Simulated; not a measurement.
# Bands by layer and vacuum level of the (100) face of bcc Cs (4-atom slab), part 2 of 3

How far below the vacuum do the levels of the (100) face of bcc Cs (4-atom slab) lie, and where along the normal do they sit? Spin–orbit coupling is left out of the bands unless a step names it.

DFT, r2SCAN, plane-wave PAW, default files, scalar-relativistic (the session's first sound run).

So far, work function, upper face (eV): step 3 (relaxing the atoms) 1.96.

### Step 4. Layer-resolved bands, DOS and potential

This is the main run. States are solved along the surface zone's path and weighed by where they lie along the normal, since photoemission sees the top layers.

File input.yaml:

```yaml
crystal:
  lattice:
    - [6.067, 0.0, 0.0]
    - [0.0, 6.067, 0.0]
    - [0.0, 0.0, 23.1005]
  atoms:
    - { symbol: Cs, position: [1.0, 1.0, 0.7157852282] }
    - { symbol: Cs, position: [0.5, 0.5, 0.565658752] }
    - { symbol: Cs, position: [1.0, 1.0, 0.434341248] }
    - { symbol: Cs, position: [0.5, 0.5, 0.2842147718] }
kpoints:
  mp_grid: { grid: [6, 6, 1] }
scf:
  occupations: { method: fermi_dirac, width: 0.05 }
  n_extra_bands: 8
hamiltonian:
  xc: r2scan
  pseudopotentials: { kind: paw }
output:
  forces: true
  write_potential: true
  volumetric_format: []
  efg: { contact_densities: true }
  dos:
    projected: true
    de: 0.05
    e_range: [-30, 12]
    method: { smearing: { sigma: 0.15, scheme: gaussian } }
  eigenstates:
    kpoints:
      - [0.5, 0.5, 0.0]
      - [0.475, 0.475, 0.0]
      - [0.45, 0.45, 0.0]
      - [0.425, 0.425, 0.0]
      - [0.4, 0.4, 0.0]
      - [0.375, 0.375, 0.0]
      # [... 40 more points ...]
      - [0.5, 0.42857143, 0.0]
      - [0.5, 0.46428571, 0.0]
    e_range: [-8.0, 4.0]
    unfold:
      supercell_matrix: [[1, 0, 0], [0, 1, 0], [0, 0, 1]]
      layers:
        axis: 3
        edges: [0.129867, 0.368682, 0.467171, 0.532829, 0.631318, 0.870133]
```

Command:

```
$ dft run input.yaml --threads 2 --pin off --max-ram 4096MiB --backend cpu --events-out ev --progress --plain --runs-dir out
```

Numbers of over 12 decimals in the logs are rounded to 6 here.

The log of the run:

```text
[...]
Crystal: 4 atoms, lattice volume = 850.295 Å³
Basis set: ecut = 500 eV, 21541 PW (Γ), exchange–correlation on 180×180×720 points (64 copies of the dense FFT grid, shifted against one another)
Bands: 26, of which v1, the nominal top of the filled ones, is band 18 counted from 1 (17 counted from 0)
Symmetry: 16 space group operations
[...]
k-points: 10 of 36
[...]
SCF iter   1: F=—  HF=-22743.409562 eV  |F-HF|=—  |Δ(HF+E_count)|=         —  Δρ=1.91e-3  dr2=5.94e-1  dr2_τ=7.71e-4  ethr=1.77e-3  ⟨swp⟩=12.1  Hψ=1724  notcnv=0
[...]
SCF iter   8: F=-22743.371747 eV  HF=-22743.371747 eV  |F-HF|=1.45e-8  |Δ(HF+E_count)|=   1.14e-7  Δρ=1.06e-6  dr2=7.68e-8  dr2_τ=1.97e-10  ethr=2.78e-10  ⟨swp⟩=15.3  Hψ=2605  notcnv=0
SCF 1 converged in 8 iterations: F = -22743.371747 eV  dr2 = 7.68e-8
[...]
SCF converged after 8 iterations
Free energy (F): -22743.371747 eV
[...]
Internal energy: -22743.333284 eV  (E = F + TS)
E sigma→0 (E₀):  -22743.352515 eV
Entropy (-TS):   -0.038463 eV (-9.616 meV/atom)
Fermi energy:    0.434205 eV
[...]
--- Forces (eV/Å), atoms counted from 1 ---
  atom   1  Cs     0.00000000     0.00000000     0.00011725
  atom   2  Cs     0.00000000     0.00000000     0.03149623
  atom   3  Cs     0.00000000     0.00000000    -0.03149623
  atom   4  Cs     0.00000000     0.00000000    -0.00011725
  max |Σ_I F_I| component: 4.34e-19 eV/Å
[...]
atom   1  Cs V_zz =    +1.449050   η = 0.0000   by run symmetry: allowed
            electrostatic potential = -9363.803561 V   contact ρ = 1899511.268217 e/Å³
  atom   2  Cs V_zz =    +0.025445   η = 0.0000   by run symmetry: allowed
            electrostatic potential = -9364.165617 V   contact ρ = 1899513.912840 e/Å³
  atom   3  Cs V_zz =    +0.025445   η = 0.0000   by run symmetry: allowed
            electrostatic potential = -9364.165617 V   contact ρ = 1899513.912840 e/Å³
  atom   4  Cs V_zz =    +1.449050   η = 0.0000   by run symmetry: allowed
            electrostatic potential = -9363.803561 V   contact ρ = 1899511.268217 e/Å³
--- Band table (eV; the first three rows and the last of 10) ---
  k-point 0: bands = [... 14 lower, -10.7915, -10.7915, -1.1556, -0.6346, 0.0511, 0.7080, 1.3029, 1.4305, ... 4 higher]
  k-point 1: bands = [... 14 lower, -10.7957, -10.7947, -0.9975, -0.4909, 0.1839, 0.8193, 1.2416, 1.5261, ... 4 higher]
  k-point 2: bands = [... 14 lower, -10.8004, -10.7987, -0.5510, -0.0917, 0.5275, 0.8037, 1.1076, 1.1947, ... 4 higher]
  k-point 9: bands = [... 14 lower, -10.8031, -10.8031, 0.7581, 0.7581, 1.2114, 1.2114, 1.2912, 1.2912, ... 4 higher]
```

It took 2.2 min on 2 threads of AMD EPYC 7R43, shared host; peak memory 2.5 GiB; 4.3 min of CPU time.

Numbers from this step:

* Fermi energy: 0.4342 eV
* share of occupied states in no projected shell: 0.0072 of the occupied states in the window
* DOS at the Fermi level: 4.757 states/eV/cell

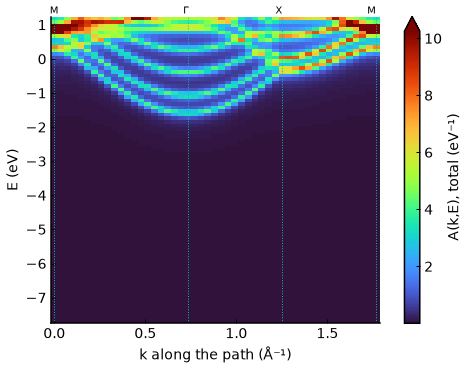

A(k,E), total over k along the path and E. Zero: Fermi level.

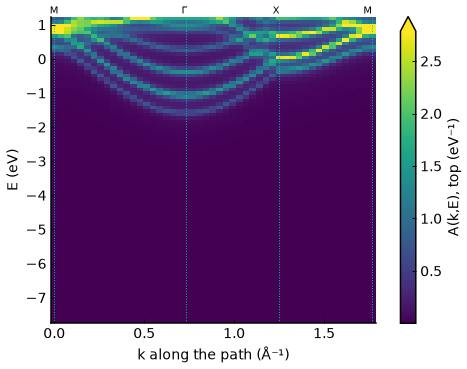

A(k,E), top over k along the path and E. Zero: Fermi level.

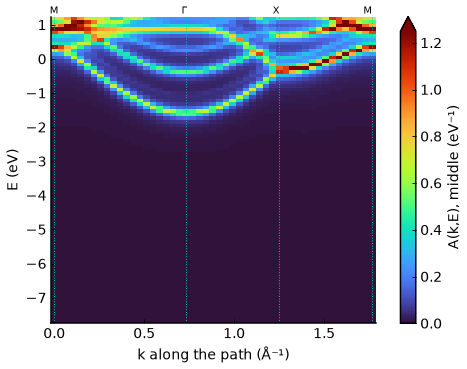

A(k,E), middle over k along the path and E. Zero: Fermi level.

Peaks of A(k,E) at the labelled points: for each region the eleven nearest the zero at most, each over 6 % of that point's highest, and the highest may be left out; weight and spread sum the levels within three half widths or 0.3 eV, so near peaks share levels. Peaks of the spectral function:

```csv
point,weight on,E (eV),A (1/eV),weight near the peak,rms spread of levels (eV)
M,total,0.32,8.52,2,0
M,total,0.84,15.47,6,0.073
M,top,0.32,1.4,0.312,0
M,top,0.8,4.2,1.659,0.08
M,middle,0.32,1.354,0.326,0
M,middle,0.86,1.867,0.504,0.041
Γ,total,-1.58,4.059,1,0
Γ,total,-1.06,4.116,1,0
Γ,total,-0.38,4.158,1,0
Γ,total,0.28,4.221,1,0
Γ,total,0.88,5.637,2,0.064
Γ,total,0.98,5.881,3,0.144
Γ,total,1.22,5.86,3,0.145
Γ,top,-1.58,0.743,0.177,0
Γ,top,-1.06,1.534,0.379,0
Γ,top,-0.38,1.37,0.332,0
Γ,top,0.28,0.857,0.199,0
Γ,top,1,1.394,0.715,0.14
Γ,top,1.22,1.919,0.964,0.139
Γ,middle,-1.58,0.689,0.175,0
Γ,middle,-1.08,0.052,0.007,0
Γ,middle,-0.38,0.509,0.125,0
Γ,middle,0.28,0.241,0.054,0
Γ,middle,0.88,0.792,0.217,0.043
Γ,middle,1.22,0.245,0.081,0.12
X,total,-0.34,8.328,2,0
X,total,0.02,8.467,2,0
X,total,0.7,8.26,2,0
X,total,1.22,8.375,2,0
X,top,-0.34,1.464,0.334,0
X,top,0.02,2.767,0.669,0
X,top,0.7,3.012,0.738,0
X,top,1.22,2.26,0.535,0
X,middle,-0.34,1.477,0.37,0
X,middle,0.02,0.368,0.071,0
X,middle,0.7,0.824,0.202,0
X,middle,1.22,0.534,0.124,0
```

The DOS has structure finer than the step of the table below, so its rows give means over 2 eV, whole bins alone (the curve runs from -27.1 to 0.975 eV). Peaks (eV: height): total -24.8: 14.7, -11.5: 40.6, -11.2: 39.7, 0.8: 10.7; Cs 5p -11.5: 40.5, -11.2: 39.6; Cs 6s -0.8: 3.09, -0.3: 4.24, 0.2: 4.59; Cs 6p* 0.8: 9.64; Cs 5s -25.1: 14.3, -24.8: 14.6.

* holds the states left over by the projection beside any projected weight of its own. The DOS by E, zero at the Fermi level; means over each step; values in states/eV/cell:

```csv
E (eV),total,Cs 5p,Cs 6s,Cs 6p*,Cs 5s
-26,1.94,6.1e-5,0.00212,0,1.94
-24,2.06,0,0.00538,0,2.05
-22,0,0,0,0,0
-20,0,0,0,0,0
-18,0,0,0,0,0
-16,0,0,0,0,0
-14,0,0,0,0,0
-12,11.9,11.9,0.0282,5.7e-4,0
-10,0.109,0.109,2.6e-4,0,0
-8,0,0,0,0,0
-6,0,0,0,0,0
-4,0,0,0,0,0
-2,0.377,0,0.370,0.00688,0
```

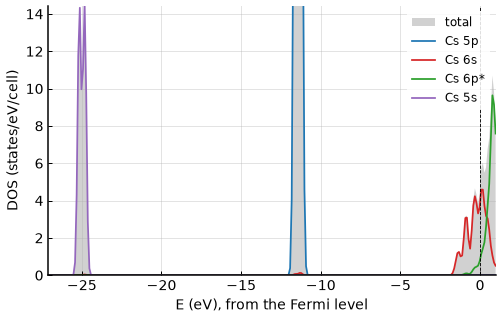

DOS, plotted against E. The peaks of deep states run off the scale.

Sums over each group's atoms; a table of it gives point samples, which can step over narrow peaks. Table of DOS of the group by E, zero at the Fermi level; 7 of 12 lines; values in states/eV:

```csv
E (eV),layer 1: Cs 5p,other layers: Cs 5p,layer 2: Cs 5p,layer 3: Cs 5p,layer 2: Cs 6s,layer 3: Cs 6s,layer 1: Cs 6s
-25.0,1.7e-4,1.7e-4,0,0,0.00839,0.00839,0.00250
-22.5,0,0,0,0,0,0,0
-20.0,0,0,0,0,0,0,0
-17.5,0,0,0,0,0,0,0
-15.0,0,0,0,0,0,0,0
-12.5,0,0,0,0,0,0,0
-10.0,0,0,0,0,0,0,0
-7.5,0,0,0,0,0,0,0
-5.0,0,0,0,0,0,0,0
-2.5,0,0,0,0,0,0,0
0.0,0,0,0,0,0.841,0.841,1.11
```

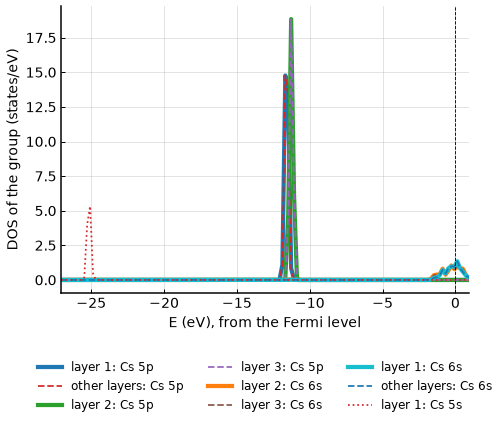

DOS of the group, plotted against E.

This run's widths, added to any smearing of the DOS itself: Gaussian 0.1 eV, Lorentzian 0.2 eV. Intensity against binding energy, zero at the Fermi level; values in % of the maximum within 13 eV:

```csv
binding energy (eV),21.2 eV,100 eV,1486.7 eV,5950 eV
0,0.144,0.541,0.412,0.549
2,0.0216,0.0583,0.0544,0.0641
4,0.0265,0.0474,0.0513,0.0532
6,0.0502,0.0825,0.0911,0.0929
8,0.135,0.201,0.225,0.228
10,1.07,1.17,1.35,1.36
12,-,12.7,12.5,12.5
14,-,0.376,0.403,0.407
16,-,0.125,0.135,0.140
18,-,0.0732,0.0784,0.0859
20,-,0.0680,0.0718,0.0861
22,-,0.121,0.126,0.166
24,-,0.990,1.07,1.49
26,-,1.08,1.03,1.41
```

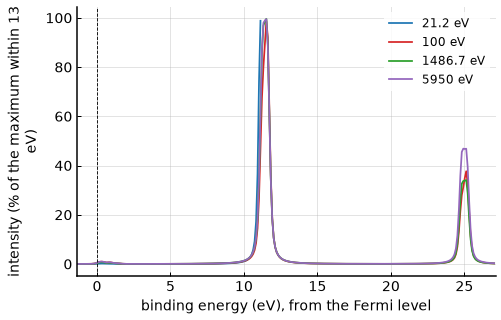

Intensity, plotted against binding energy.

Maxima picked by a test of local sharpness, so broad peaks and shoulders can be missing; peaks within 0.45 eV of a curve's cut are left out. Valence peaks, by row:

```csv
photon energy (eV),binding energy (eV),height (% of the maximum within 13 eV),main shell,its share (%)
100,25.1,37.73,Cs 5s,99.96
100,11.55,100,Cs 5p,99.98
1487,25.1,34.52,Cs 5s,99.95
1487,24.9,33.88,Cs 5s,99.94
1487,11.5,100,Cs 5p,99.98
5950,25.1,47.44,Cs 5s,99.96
5950,24.9,47.14,Cs 5s,99.95
5950,11.5,100,Cs 5p,99.97
```

From the Fermi level. Planar mean, electrostatic potential against z:

```csv
z (Å),"planar mean, electrostatic potential (eV)"
0,1.96
1,1.96
2,1.94
3,1.90
4,1.73
5,1.16
6,-1.60
7,-1.81
8,1.06
9,0.348
10,-2.09
11,-0.186
12,0.124
13,-2.09
14,-0.0235
15,1.14
16,-1.58
17,-1.83
18,1.04
19,1.70
20,1.89
21,1.94
22,1.96
```

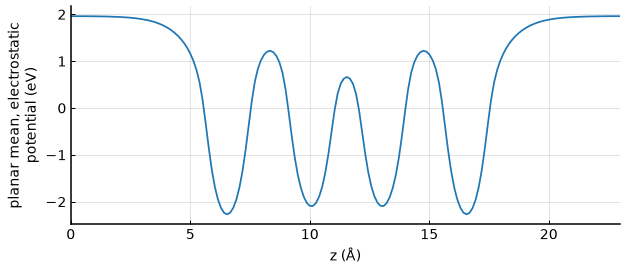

Planar mean, electrostatic potential against z.

Recipe: projected DOS times atomic cross section and asymmetry factor (unpolarised light, 45° from the beam), occupied states only, Fermi edge at 300 K, a Lorentzian width of 0.2 eV growing by 0 eV per eV of binding energy, and a resolution of 0.1 eV. Each atom is damped by exp[−depth/(λ cos θ)], θ = 30° from the normal, λ from the universal curve. Curves are cut 10 eV under the photon energy, above any shell that the free atom's threshold puts out of reach, or at the lower edge of the window: 11.2 eV at 21.2 eV, 27.1 eV at 100 eV, 27.1 eV at 1486.7 eV and 27.1 eV at 5950 eV. A star in tables and legends marks shells that hold the states left over by the projection (0.7 % of the filled ones), a stand-in for orbitals that the files don't project on. Matrix elements of the solid and inelastic losses aren't modelled, nor non-dipole terms, which matter above 3 keV.

How the area divides among the shells (%):

```csv
shell,21.2 eV,100 eV,1486.7 eV,5950 eV
Cs 5s,0.0,27.4,25.8,32.3
Cs 5p,99.4,71.5,73.4,66.7
```

Cross sections used, in Mb an electron:

```csv
shell,21.2 eV,100 eV,1486.7 eV,5950 eV
Cs 5s,-,0.057,0.0013,9.3e-5
Cs 5p,4.1,0.037,0.0011,6.0e-5
```

Regions along c: top from 14.6 to 20.1 Å, middle from 10.8 to 12.3 Å. The middle region lies between layers and holds no atom.

States with weight above 0.08 nearest the zero at M of the zone, within the window kept, -1.6 to 1.3 eV (levels that the program groups as degenerate share a row):

```csv
E (eV),"weight, total","weight, top","weight, middle"
0.32,2.00,0.31,0.33
0.78,2.00,0.77,0.04
0.86,2.00,0.31,0.40
0.96,2.00,0.58,0.06
```

States with weight above 0.08 nearest the zero at Γ of the zone, within the window kept, -1.6 to 1.3 eV (levels that the program groups as degenerate share a row):

```csv
E (eV),"weight, total","weight, top","weight, middle"
-1.59,1.00,0.18,0.17
-1.07,1.00,0.38,0.01
-0.38,1.00,0.33,0.12
0.27,1.00,0.20,0.05
0.87,1.00,0.14,0.19
1.00,1.00,0.25,0.03
1.22,1.00,0.33,0.04
```

States with weight above 0.08 nearest the zero at X of the zone, within the window kept, -1.6 to 1.3 eV (levels that the program groups as degenerate share a row):

```csv
E (eV),"weight, total","weight, top","weight, middle"
-0.33,2.00,0.33,0.37
0.03,2.00,0.67,0.07
0.69,2.00,0.74,0.20
1.22,2.00,0.54,0.12
```

The largest force component on a free atom is 0.000 eV/Å, so the atoms are at rest for these settings too. At the Fermi level the DOS is 4.76 states/eV a cell.

### Step 5. With RPBE

This step: DFT, RPBE, plane-wave PAW, default files, scalar-relativistic.

The run is repeated with RPBE on the same cell, to see how much the levels hang on the functional.

input.yaml, as its differences from that of step 4:

```diff
@@ -16,3 +16,3 @@
 hamiltonian:
-  xc: r2scan
+  xc: rpbe
   pseudopotentials: { kind: paw }
@@ -22,8 +22,2 @@
   volumetric_format: []
-  efg: { contact_densities: true }
-  dos:
-    projected: true
-    de: 0.05
-    e_range: [-30, 12]
-    method: { smearing: { sigma: 0.15, scheme: gaussian } }
   eigenstates:
```

The log of the run:

```text
[...]
Crystal: 4 atoms, lattice volume = 850.295 Å³
Basis set: ecut = 420 eV, 16649 PW (Γ), exchange–correlation on 90×90×320 points (8 copies of the dense FFT grid, shifted against one another)
Bands: 26, of which v1, the nominal top of the filled ones, is band 18 counted from 1 (17 counted from 0)
Symmetry: 16 space group operations
[...]
k-points: 10 of 36
[...]
SCF iter   1: F=—  HF=-22721.535598 eV  |F-HF|=—  |Δ(HF+E_count)|=         —  Δρ=1.50e-3  dr2=9.80e-1  ethr=1.77e-3  ⟨swp⟩=11.8  Hψ=1683  notcnv=0
[...]
SCF iter   8: F=-22721.448845 eV  HF=-22721.448845 eV  |F-HF|=4.10e-9  |Δ(HF+E_count)|=   2.15e-7  Δρ=1.53e-6  dr2=9.36e-8  ethr=2.78e-10  ⟨swp⟩=18.4  Hψ=2257  notcnv=0
SCF 1 converged in 8 iterations: F = -22721.448845 eV  dr2 = 9.36e-8
[...]
SCF converged after 8 iterations
Free energy (F): -22721.448845 eV
[...]
Internal energy: -22721.405440 eV  (E = F + TS)
E sigma→0 (E₀):  -22721.427142 eV
Entropy (-TS):   -0.043405 eV (-10.851 meV/atom)
Fermi energy:    0.454003 eV
[...]
--- Forces (eV/Å), atoms counted from 1 ---
  atom   1  Cs     0.00000000     0.00000000     0.02305136
  atom   2  Cs     0.00000000     0.00000000     0.04496494
  atom   3  Cs     0.00000000     0.00000000    -0.04496494
  atom   4  Cs     0.00000000     0.00000000    -0.02305136
  max |Σ_I F_I| component: 1.39e-17 eV/Å
--- Band table (eV; the first three rows and the last of 10) ---
  k-point 0: bands = [... 14 lower, -10.2670, -10.2670, -1.0196, -0.5228, 0.1155, 0.7701, 1.2871, 1.3872, ... 4 higher]
  k-point 1: bands = [... 14 lower, -10.2706, -10.2702, -0.8716, -0.3903, 0.2361, 0.8726, 1.2378, 1.4784, ... 4 higher]
  k-point 2: bands = [... 14 lower, -10.2747, -10.2735, -0.4534, -0.0254, 0.5300, 0.8192, 1.1405, 1.2200, ... 4 higher]
  k-point 9: bands = [... 14 lower, -10.2770, -10.2770, 0.7368, 0.7368, 1.1950, 1.1950, 1.3343, 1.3343, ... 4 higher]
```

Wall time 77 s (2 threads); peak memory 1.1 GiB; 2.4 min of CPU time.

Numbers from this step:

- free energy: -22721.4488 eV
- energy at zero smearing: -22721.4271 eV
- smearing term TS: 0.04341 eV
- Fermi energy: 0.4540 eV
- work function, upper face: 1.942 eV
- work function, lower face: 1.942 eV

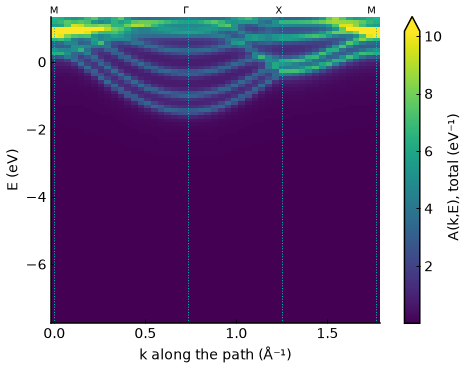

A(k,E), total over k along the path and E. Zero: Fermi level.

Peaks of A(k,E) at the labelled points: for each region the eleven nearest the zero at most, each over 6 % of that point's highest, and the highest may be left out; weight and spread sum the levels within three half widths or 0.3 eV, so near peaks share levels. Peaks of the spectral function:

```csv
point,weight on,E (eV),A (1/eV),weight near the peak,rms spread of levels (eV)
M,total,0.28,7.027,2,0
M,total,0.9,13.88,6,0.085
M,total,1.24,7.678,4,0.154
M,top,0.28,1.198,0.317,0
M,top,0.76,3.304,1.658,0.093
M,top,0.9,3.266,1.658,0.093
M,top,1.24,1.531,0.945,0.151
M,middle,0.28,1.126,0.333,0
M,middle,0.88,1.628,0.501,0.044
M,middle,1.26,2.167,0.647,0
Γ,total,-1.48,3.351,1,0
Γ,total,-0.98,3.439,1,0
Γ,total,-0.34,3.438,1,0
Γ,total,0.32,3.585,1,0
Γ,total,0.9,5.947,3,0.13
Γ,total,1.18,5.84,3,0.132
Γ,top,-1.48,0.62,0.176,0
Γ,top,-0.98,1.277,0.382,0
Γ,top,-0.34,1.128,0.333,0
Γ,top,0.32,0.721,0.194,0
Γ,top,0.94,1.336,0.716,0.129
Γ,top,1.2,1.988,0.964,0.125
Γ,middle,-1.48,0.572,0.178,0
Γ,middle,-0.34,0.422,0.128,0
Γ,middle,0.32,0.211,0.054,0
Γ,middle,0.84,0.643,0.205,0.032
Γ,middle,1.14,0.231,0.074,0.111
X,total,-0.3,7.075,2,0
X,total,0,7.206,4,0.149
X,total,0.72,6.918,2,0
X,total,1.16,7.044,2,0
X,top,-0.28,1.313,1.006,0.141
X,top,0,2.311,1.006,0.141
X,top,0.72,2.581,0.765,0
X,top,1.16,1.848,0.511,0
X,middle,-0.3,1.222,0.374,0
X,middle,-0.02,0.423,0.463,0.118
X,middle,0.72,0.603,0.176,0
X,middle,1.16,0.484,0.133,0
```

The planar mean, electrostatic potential oscillates, so the rows of the table below give means over windows of 1 Å about each position, cut where the curve ends. Its maxima inside the range that stand out by 2 % of the span (Å: eV): 8.4: 1.17, 11.6: 0.637, 14.7: 1.17. Its minima: 6.5: -2.26, 10.1: -2.12, 13.0: -2.12, 16.6: -2.26.

From the Fermi level. The planar mean, electrostatic potential by z; means over each step:

```csv
z (Å),"planar mean, electrostatic potential (eV)"
0,1.94
1,1.94
2,1.92
3,1.88
4,1.71
5,1.08
6,-1.37
7,-1.61
8,0.841
9,0.0955
10,-1.93
11,-0.355
12,-0.132
13,-1.93
14,-0.171
15,0.942
16,-1.37
17,-1.60
18,0.925
19,1.68
20,1.87
21,1.92
22,1.94
```

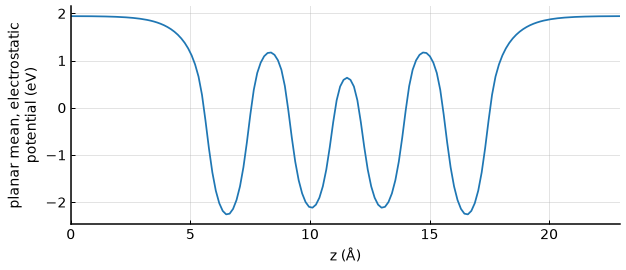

Planar mean, electrostatic potential against z.

Levels are drawn here with a half width of 0.1 eV, so heights of A(k,E) don't compare between steps with other widths.

The two runs compared:

```csv
quantity,this run,base run,difference
"work function, upper face (eV)",1.9424,1.9613,-0.0189
"work function, lower face (eV)",1.9424,1.9613,-0.0189
```

[end of part 2 of 3]

[Logs are printed without paths, hosts, clocks, repeated set-up lines and the standing remarks that a program may print on its own settings, such as how far it seeks lower states.]

[Hosts, paths, dates, database ids (printed as entryN), source tags and the programs' standing remarks are cut or masked in the printed files.]

[Maps of the electrostatic potential energy from the program leave out the sawtooth potential of an applied field or a dipole correction, so their vacuum need not be flat; work functions include it.]
